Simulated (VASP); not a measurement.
# InAg₃: crystal structure

InAg₃ in the cubic space group Pm3̄m, with a = 4.182 Å. This is the relaxed structure, by r²SCAN in VASP.

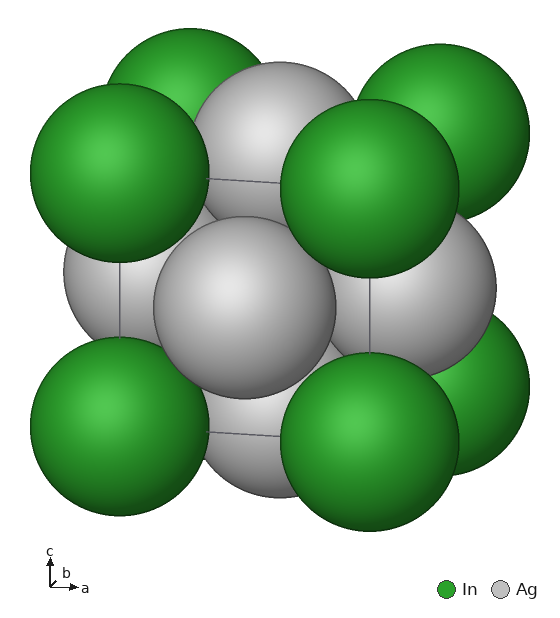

Balls are drawn so that nearest neighbours touch.

Around each In lie twelve Ag, at the corners of a regular cuboctahedron, 2.96 Å away. Around each Ag lie eight Ag and four In, at the corners of a regular cuboctahedron, 2.96 Å away.

With 1 formula unit in a cell of 73.1 Å³ the density is 9.96 g/cm³. The relaxed cell's volume is 2.8 % larger than the measured one.

Run time: 58 s on 4 MPI ranks of Intel Xeon 6975P-C (Granite Rapids), shared host (VASP, cell relaxation, r2SCAN, InAg3, 4 atoms, k-mesh 7×7×7, cutoff 400 eV).
